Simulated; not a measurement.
## AlGaN₂: a failed or faulty run and its cure

System: AlGaN₂ (P1, 8 atoms in the cell).
Method of run 1: DFT, PBEsol, plane waves, PAW, PAW set soft_1.

The structure derives from a Materials Project entry. Text and figures count atoms from 1; the logs count them from 0 in places.

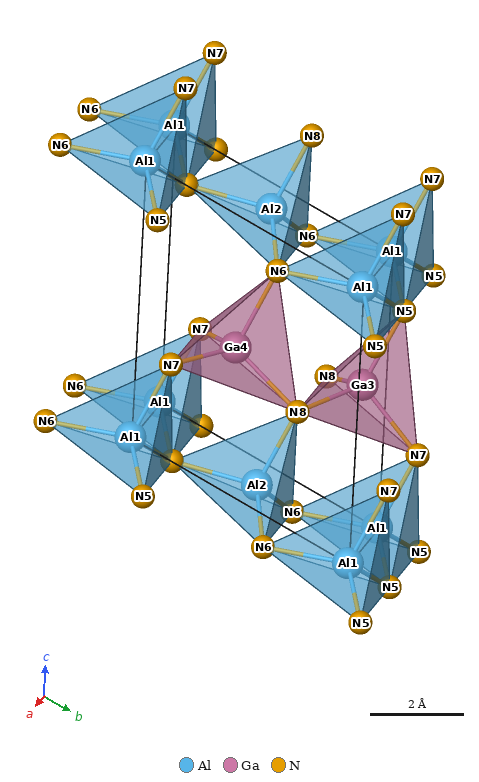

**Figure 1.** The structure as given in the input (polyhedral view of the cell of the calculation, seen slightly off an axis; polyhedra are completed across the faces of the cell; atoms are numbered from 1 in the order of the input). An atom can appear more than once, as a periodic image.

**Input file, run 1**
```yaml
crystal:
  lattice:
    - [-3.1466088234, 0.0, 0.0]
    - [0.0, 5.4500863537, 0.0]
    - [1.5733044117, -2.7250431768, -5.0963961536]
  atoms:
    - { symbol: Al, position: [0.0005233119, -0.0067809698, 0.0020225779] }
    - { symbol: Al, position: [0.4999507349, 0.5072550166, -0.0010744843] }
    - { symbol: Ga, position: [0.2751732661, 0.9278548414, 0.524922336] }
    - { symbol: Ga, position: [0.7276183701, 0.4082701282, 0.4806609364] }
    - { symbol: "N", position: [0.4513036472, 0.1178961315, 0.9014135093] }
    - { symbol: "N", position: [0.9361551663, 0.6028960153, 0.8735041177] }
    - { symbol: "N", position: [0.1767540137, 0.1781799985, 0.3713589604] }
    - { symbol: "N", position: [0.6961214797, 0.6946954949, 0.3743920264] }
basis:
  ecutwfc: 520.0
kpoints:
  mp_grid: { grid: [8, 8, 8] }
hamiltonian:
  xc: pbesol
  pseudopotentials: { kind: paw, paw: { folder: soft_1 } }
scf:
  occupations: { method: gaussian, width: 0.05 }
  convergence: { dr2_threshold: -1.0e-06 }
  max_iter: 100
output:
  forces: true
  eigenvalues: true
  stress: true
```

Launched with:
```bash
dft run input.yaml --threads 2 --pin off --max-ram 4096MiB --backend cpu --events-out ev --progress --plain --runs-dir out
```

Hardware: 2 threads of Arm Neoverse N1, 98 GiB of memory available, shared host.

**Output (run 1)**
```
Error: invalid value for `scf.convergence.dr2_threshold`: must be finite and > 0; got -0.000001 eV
```

Q: Diagnose this run and give a change of the input that cures it.

A: The input was spoiled on purpose: a threshold that can't be met (`scf.convergence.dr2_threshold`). The program refused the input: “invalid value for `scf.convergence.dr2_threshold`: must be finite and > 0; got -0.000001 eV”

A run of the same system that converges differs from this input as follows (lines with − go, lines with + come):
```diff
-  convergence: { dr2_threshold: -1.0e-06 }
-  max_iter: 100
```

**Output, shortened to warnings, some set-up lines, iterations and results (run 2)**
```
Warning: [file] the record states the generating functional pbe (its physics header spells it `PBE`), which answers neither for hamiltonian.xc's functional nor for the pbesol family's — results may be inconsistent (PPs are generated against a specific XC)
Warning: [file] the record states the generating functional pbe (its physics header spells it `PBE`), which answers neither for hamiltonian.xc's functional nor for the pbesol family's — results may be inconsistent (PPs are generated against a specific XC)
Warning: [file] the record states the generating functional pbe (its physics header spells it `PBE`), which answers neither for hamiltonian.xc's functional nor for the pbesol family's — results may be inconsistent (PPs are generated against a specific XC)
Basis set: ecut = 520 eV, 2337 PW (Γ), exchange–correlation on 48×90×90 points (8 copies of the dense FFT grid, shifted against one another)
Symmetry: 1 space group operations
k-points: 260 of 512 (time reversal used)
Initial density: superposition of atomic densities (chi_scale 0.1, normalization cell, long waves kept (reshape's long-wave potential 0.13 eV rms))
[...]
SCF iter   1: F=—  HF=-10061.141182 eV  |F-HF|=—  |Δ(HF+E_count)|=         —  Δρ=1.19e-1  dr2=1.20e1  ethr=3.10e-3  ⟨swp⟩=6.2  Hψ=37102  notcnv=0  defer=14
SCF iter   2: F=—  HF=-10057.807111 eV  |F-HF|=—  |Δ(HF+E_count)|=    3.33e0  Δρ=4.69e-2  dr2=1.14e0  ethr=3.10e-3  ⟨swp⟩=3.0  Hψ=20108  notcnv=0  defer=766
SCF iter   3: F=—  HF=-10057.505776 eV  |F-HF|=—  |Δ(HF+E_count)|=   3.01e-1  Δρ=1.97e-2  dr2=2.49e-1  ethr=2.18e-3  ⟨swp⟩=2.0  Hψ=9460  notcnv=0  defer=766
SCF iter   4: F=—  HF=-10057.442266 eV  |F-HF|=—  |Δ(HF+E_count)|=   6.35e-2  Δρ=2.56e-3  dr2=4.82e-3  ethr=4.79e-4  ⟨swp⟩=3.0  Hψ=16086  notcnv=0  defer=766
SCF iter   5: F=—  HF=-10057.445035 eV  |F-HF|=—  |Δ(HF+E_count)|=   2.77e-3  Δρ=2.33e-3  dr2=2.41e-3  ethr=9.27e-6  ⟨swp⟩=2.0  Hψ=16128  notcnv=0  defer=506
SCF iter   6: F=—  HF=-10057.443842 eV  |F-HF|=—  |Δ(HF+E_count)|=   1.19e-3  Δρ=3.27e-4  dr2=7.22e-5  ethr=4.64e-6  ⟨swp⟩=2.1  Hψ=13969  notcnv=0  defer=506
SCF iter   7: F=—  HF=-10057.443884 eV  |F-HF|=—  |Δ(HF+E_count)|=   4.16e-5  Δρ=1.86e-4  dr2=3.03e-5  ethr=1.39e-7  ⟨swp⟩=2.0  Hψ=15325  notcnv=0  defer=506
SCF iter   8: F=—  HF=-10057.443884 eV  |F-HF|=—  |Δ(HF+E_count)|=   5.49e-9  Δρ=6.31e-5  dr2=2.83e-6  ethr=5.83e-8  ⟨swp⟩=2.2  Hψ=14189  notcnv=0  defer=506
SCF iter   9: F=—  HF=-10057.443885 eV  |F-HF|=—  |Δ(HF+E_count)|=   8.55e-7  Δρ=1.20e-5  dr2=1.12e-7  ethr=5.45e-9  ⟨swp⟩=2.0  Hψ=11120  notcnv=0  defer=506
SCF iter  10: F=-10057.443885 eV  HF=-10057.443885 eV  |F-HF|=1.07e-8  |Δ(HF+E_count)|=   5.77e-8  Δρ=4.04e-6  dr2=1.25e-8  ethr=1.92e-10  ⟨swp⟩=10.4  Hψ=36507  notcnv=0
SCF 1 converged in 10 iterations: F = -10057.443885 eV  dr2 = 1.25e-8
SCF converged after 10 iterations
Free energy (F): -10057.443885 eV
Harris-Foulkes:  -10057.443885 eV  (|F-HF|=1.07e-8)
Internal energy: -10057.443885 eV  (E = F + TS)
E sigma→0 (E₀):  -10057.443885 eV
Fermi energy:    9.814803 eV
--- Per-component energies (eV) ---
  E_band       = -2.258535
  E_kinetic    = 792.122758
  E_local      = -4015.217601  (includes V_loc(G=0)·N_el)
  E_nonlocal   = -17.101958
  E_hartree    = 2316.686279
  E_xc         = -438.457736
  E_vxc        = -474.150529  (∫ρ·V_xc dr)
  E_paw        = -5321.639202  (= ΣΔE_a)
  E_vpaw       = -921.285261  (= ΣTr[D̂ρ^β])
  E_aug_tail   = -0.000102  (compensation charges beyond the density's cutoff)
  E_ewald      = -3375.712955
  E_core_change = 1.876632  (= ΣΔE_core)
  E_smearing   = -0.000000  (= −TS)
  E_closure    = 0.000000  (closes the sum)
  Σ components = -10057.443885   (vs F -10057.443885, Δ=0.00e0)
--- Forces (eV/Å), atoms counted from 1 ---
  atom   1  Al    -0.00434919     0.12211557     0.01427202
  atom   2  Al     0.00440786    -0.13609701    -0.03242079
  atom   3  Ga     0.28099409     0.08108862     1.03669672
  atom   4  Ga    -0.31527551    -0.02882441    -0.78568804
  atom   5  N      0.01049010    -0.00152450     0.04833764
  atom   6  N      0.00260217     0.01071214    -0.18204807
  atom   7  N     -0.03619635     0.04916880    -0.06269551
  atom   8  N      0.05732705    -0.09664236    -0.03647197
  max |Σ_I F_I| component: 1.80e-5 eV/Å
--- Stress (GPa, compression-positive) ---
       -0.138001      -0.078362      -0.069493
       -0.078361      -0.296956      -0.055853
       -0.069494      -0.055882       0.021767
  P = ⅓ Tr σ = -0.1377 GPa (-1.377 kbar)
```

**The two runs side by side**

| quantity | run 1 | run 2 |
| --- | --- | --- |
| outcome | refused | converged |
| free energy per atom (eV) | – | −1257.1805 |
| gap on the mesh (eV) | – | 2.77 |
| pressure (GPa) | – | −0.14 |
| volume per atom (Å³) | – | 10.92 |
| largest force (eV/Å) | – | 1.077 |
| SCF iterations | – | 10 |
| irreducible k-points | – | 260 |
| plane waves at Γ | – | 2337 |

Notes on run 2: The program warns: the PAW datasets were made with another functional.
